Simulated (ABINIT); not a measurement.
# Run report: In, positron calculation (part 1 of 2)

In (I4/mmm, 1 atom in the cell), computed with Kohn-Sham DFT of a periodic cell, PBE, JTH PAW PBE v2.0, no spin polarisation (ABINIT 10.8.3).

The structure derives from an entry of the Crystallography Open Database.

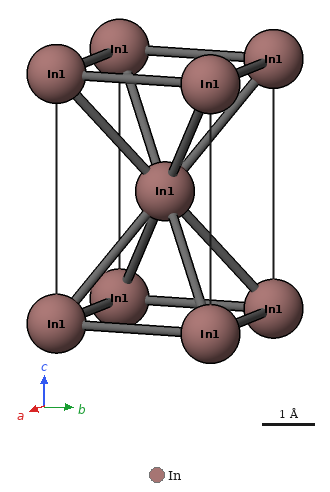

The structure as given in the input (ball-and-stick view of the cell 2 times as large as that of the calculation, set on its symmetry axes, seen slightly off an axis; atoms are numbered from 1 in the order of the input). An atom can appear more than once, as a periodic image.

The input
```
ndtset 2

pp_dirpath "./"
pseudos "In.GGA_PBE-JTH.xml"

acell 3.376906444 3.376906444 3.376906444 Angstrom
rprim
    -0.4813488401     0.4813488401     0.7325343598
     0.4813488401    -0.4813488401     0.7325343598
     0.4813488401     0.4813488401    -0.7325343598
ntypat 1
znucl 49
natom 1
typat 1
xred
            0.0            0.0            0.0

ecut 16.0
pawecutdg 32.0

ixc 11

nstep 80

iomode 3
prteig 0
prtebands 0
prtwf 0

kptopt1 1
ngkpt1 8 8 8
nshiftk1 1
shiftk1 0.0 0.0 0.0
nband1 11
occopt1 6
tsmear1 0.00499791
tolvrs1 1.0e-10
prtden1 1

positron2 1
ixcpositron2 1
getden2 1
kptopt2 0
nkpt2 1
kpt2 0.0 0.0 0.0
nband2 1
occopt2 2
occ2 1.0
posocc2 1.0
toldfe2 1.0e-7
nline2 10
nnsclo2 2
optforces2 0
optstress2 0
prtden2 0
```

Machine: 1 thread of Arm Neoverse V1, 112 GiB of memory available, shared host.

Command:
```bash
abinit run.abi > log 2>&1
```

Log
```
.Version 10.8.3 of ABINIT
 DATASET    1 : space group I4/m m m (#139); Bravais tI (body-center tetrag.)
================================================================================
 Values of the parameters that define the memory need for DATASET  1.
     intxc =       0    ionmov =       0      iscf =      17    lmnmax =      18
     lnmax =       6     mgfft =      24  mpssoang =       3    mqgrid =    3001
     natom =       1  nloc_mem =       2    nspden =       1   nspinor =       1
    nsppol =       1      nsym =      16    n1xccc =       1    ntypat =       1
    occopt =       6   xclevel =       2
       mpw =         552          nfft =       13824          nkpt =          59
 PAW method is used; the additional fine FFT grid is defined by:
   mgfftf=        36    nfftf =     46656
================================================================================
================================================================================

 DATASET    2 : space group I4/m m m (#139); Bravais tI (body-center tetrag.)
================================================================================
 Values of the parameters that define the memory need for DATASET  2.
     intxc =       0    ionmov =       0      iscf =      17    lmnmax =      18
     lnmax =       6     mgfft =      24  mpssoang =       3    mqgrid =    3001
     natom =       1  nloc_mem =       2    nspden =       1   nspinor =       1
    nsppol =       1      nsym =      16    n1xccc =       1    ntypat =       1
    occopt =       2   xclevel =       2
       mpw =         275          nfft =       13824          nkpt =           1
 PAW method is used; the additional fine FFT grid is defined by:
   mgfftf=        36    nfftf =     46656
================================================================================
================================================================================

--------------------------------------------------------------------------------
------------- Echo of variables that govern the present computation ------------
--------------------------------------------------------------------------------
 -outvars: echo values of preprocessed input variables --------
            acell      6.3814283320E+00  6.3814283320E+00  6.3814283320E+00 Bohr
              amu      1.14820000E+02
             ecut      1.60000000E+01 Hartree
           getden1          0
           getden2          1
                       outvar_i_n : Printing only first  50 k-points.
              ixc          11
           jdtset        1    2
                       outvar_i_n : Printing only first  50 k-points.
           kptopt1          1
           kptopt2          0
         kptrlatt        8    0    0      0    8    0      0    0    8
          kptrlen1     4.91470900E+01
          kptrlen2     3.00000000E+01
            natom           1
            nband1         11
            nband2          1
           ndtset           2
            ngfft          24      24      24
          ngfftdg          36      36      36
             nkpt1         59
             nkpt2          1
            nline1          4
            nline2         10
           nnsclo1          0
           nnsclo2          2
            nstep          80
             nsym          16
           ntypat           1
                       prtocc : prtvol=0, do not print more k-points.
           occopt1          6
           occopt2          2
        optforces1          2
        optforces2          0
        optstress1          1
        optstress2          0
        pawecutdg      3.20000000E+01 Hartree
         positron1          0
         positron2          1
           prtden1          1
           prtden2          0
        prtebands           0
           prteig           0
            prtwf           0
            rprim     -4.8134884010E-01  4.8134884010E-01  7.3253435980E-01
                       4.8134884010E-01 -4.8134884010E-01  7.3253435980E-01
                       4.8134884010E-01  4.8134884010E-01 -7.3253435980E-01
           shiftk1     0.00000000E+00  0.00000000E+00  0.00000000E+00
           shiftk2     5.00000000E-01  5.00000000E-01  5.00000000E-01
          spgroup         139
           toldfe1     0.00000000E+00 Hartree
           toldfe2     1.00000000E-07 Hartree
           tolvrs1     1.00000000E-10
           tolvrs2     0.00000000E+00
           tsmear1     4.99791000E-03 Hartree
           tsmear2     1.00000000E-02 Hartree
            typat      1
           useylm           1
                       outvars : Printing only first  50 k-points.
            znucl       49.00000

================================================================================

 chkinp: Checking input parameters for consistency, jdtset=   1.

 chkinp: Checking input parameters for consistency, jdtset=   2.

================================================================================
== DATASET  1 ==================================================================

--- !DatasetInfo
iteration_state: {dtset: 1, }
dimensions: {natom: 1, nkpt: 59, mband: 11, nsppol: 1, nspinor: 1, nspden: 1, mpw: 552, }
cutoff_energies: {ecut:  16.0, pawecutdg:  32.0, }
electrons: {nelect:   1.30000000E+01, charge:   0.00000000E+00, occopt:   6.00000000E+00, tsmear:   4.99791000E-03, }
meta: {optdriver: 0, ionmov: 0, optcell: 0, iscf: 17, paral_kgb: 0, }
...

 Exchange-correlation functional for the present dataset will be:
  GGA: Perdew-Burke-Ernzerhof functional - ixc=11
  J.P.Perdew, K.Burke, M.Ernzerhof, PRL 77, 3865 (1996)

 Real(R)+Recip(G) space primitive vectors, cartesian coordinates (Bohr,Bohr^-1):
 R(1)= -3.0716931  3.0716931  4.6746155  G(1)=  0.0000000  0.1627767  0.1069607
 R(2)=  3.0716931 -3.0716931  4.6746155  G(2)=  0.1627767  0.0000000  0.1069607
 R(3)=  3.0716931  3.0716931 -4.6746155  G(3)=  0.1627767  0.1627767  0.0000000
 Unit cell volume ucvol=  1.7642557E+02 bohr^3
 Angles (23,13,12)=  1.22452932E+02  1.22452932E+02  8.58014374E+01 degrees

 Coarse grid specifications (used for wave-functions):

 getcut: wavevector=  0.0000  0.0000  0.0000  ngfft=  24  24  24
         ecut(hartree)=     16.000   => boxcut(ratio)=   2.09268

 Fine grid specifications (used for densities):

 getcut: wavevector=  0.0000  0.0000  0.0000  ngfft=  36  36  36
         ecut(hartree)=     32.000   => boxcut(ratio)=   2.21696

 getcut : COMMENT -
  Note that boxcut > 2.2 ; recall that boxcut=Gcut(box)/Gcut(sphere) = 2
  is sufficient for exact treatment of convolution.
  Such a large boxcut is a waste : you could raise ecut
  e.g. ecut=   39.319287 Hartrees makes boxcut=2

--- Pseudopotential description ------------------------------------------------
- pspini: atom type   1  psp file is ./In.GGA_PBE-JTH.xml
 Pseudopotential format is: paw10
 basis_size (lnmax)=  6 (lmn_size= 18), orbitals=   0   0   1   1   2   2
 Spheres core radius: rc_sph= 2.50644782
 Shapefunction is BESSEL type: shapef(r,l)=aa(1,l)*jl(q(1,l)*r)+aa(2,l)*jl(q(2,l)*r)
 Radius for shape functions =  1.40569481
 Compensation charge density is not taken into account in XC energy/potential

   3.33414307E+02                                ecore*ucvol(ha*bohr**3)
--------------------------------------------------------------------------------

================================================================================

--- !BeginCycle
iteration_state: {dtset: 1, }
solver: {iscf: 17, nstep: 80, nline: 4, wfoptalg: 10, }
tolerances: {tolvrs: 1.00E-10, }
...

     iter   Etot(hartree)      deltaE(h)  residm     nres2
 ETOT  1  -58.010761986301    -5.801E+01 2.041E-01 6.150E-01
 ETOT  2  -58.035175958217    -2.441E-02 2.259E-02 2.317E-01
 ETOT  3  -58.035151164731     2.479E-05 5.138E-04 6.011E-02
 ETOT  4  -58.035150485264     6.795E-07 1.008E-03 7.797E-04
 ETOT  5  -58.035150045731     4.395E-07 9.472E-05 3.280E-05
 ETOT  6  -58.035150060610    -1.488E-08 5.655E-05 9.095E-07
 ETOT  7  -58.035150060859    -2.489E-10 9.958E-05 1.286E-08
 ETOT  8  -58.035150060836     2.284E-11 3.041E-05 2.504E-09
 ETOT  9  -58.035150060816     1.975E-11 4.475E-05 3.553E-11

 At SCF step    9       nres2   =  3.55E-11 < tolvrs=  1.00E-10 =>converged.

 Cartesian components of stress tensor (hartree/bohr^3)
  sigma(1 1)=  1.86132003E-05  sigma(3 2)=  0.00000000E+00
  sigma(2 2)=  1.86132003E-05  sigma(3 1)=  0.00000000E+00
  sigma(3 3)= -1.29098365E-04  sigma(2 1)=  0.00000000E+00

--- !ResultsGS
iteration_state: {dtset: 1, }
comment   : Summary of ground state results
lattice_vectors:
- [ -3.0716931,   3.0716931,   4.6746155, ]
- [  3.0716931,  -3.0716931,   4.6746155, ]
- [  3.0716931,   3.0716931,  -4.6746155, ]
lattice_lengths: [   6.38143,    6.38143,    6.38143, ]
lattice_angles: [122.453, 122.453,  85.801, ] # degrees, (23, 13, 12)
lattice_volume:   1.7642557E+02
convergence: {deltae:  1.975E-11, res2:  3.553E-11, residm:  4.475E-05, diffor: null, }
etotal    :  -5.80351501E+01
entropy   :   0.00000000E+00
fermie    :   2.18559281E-01
cartesian_stress_tensor: # hartree/bohr^3
- [  1.86132003E-05,   0.00000000E+00,   0.00000000E+00, ]
- [  0.00000000E+00,   1.86132003E-05,   0.00000000E+00, ]
- [  0.00000000E+00,   0.00000000E+00,  -1.29098365E-04, ]
pressure_GPa:   9.0099E-01
xred      :
- [  0.0000E+00,   0.0000E+00,   0.0000E+00, In]
cartesian_forces: # hartree/bohr
- [ -0.00000000E+00,  -0.00000000E+00,  -0.00000000E+00, ]
force_length_stats: {min:   0.00000000E+00, max:   0.00000000E+00, mean:   0.00000000E+00, }
...

 Integrated electronic density in atomic spheres:
 ------------------------------------------------
 Atom  Sphere_radius  Integrated_density
    1        2.50645         11.12322325

================================================================================

 ----iterations are completed or convergence reached----

 Mean square residual over all n,k,spin=   15.430E-08; max=  44.746E-06
 reduced coordinates (array xred) for    1 atoms
       0.000000000000      0.000000000000      0.000000000000
 rms dE/dt=  0.0000E+00; max dE/dt=  0.0000E+00; dE/dt below (all hartree)
    1       0.000000000000      0.000000000000      0.000000000000

 cartesian coordinates (angstrom) at end:
    1      0.00000000000000     0.00000000000000     0.00000000000000

 cartesian forces (hartree/bohr) at end:
    1     -0.00000000000000    -0.00000000000000    -0.00000000000000
 frms,max,avg= 0.0000000E+00 0.0000000E+00   0.000E+00  0.000E+00  0.000E+00 h/b
```

Cost: the ABINIT run behind this took 11 s of wall time on one thread of Arm Neoverse V1. The machine was shared with other jobs, which can slow a run.
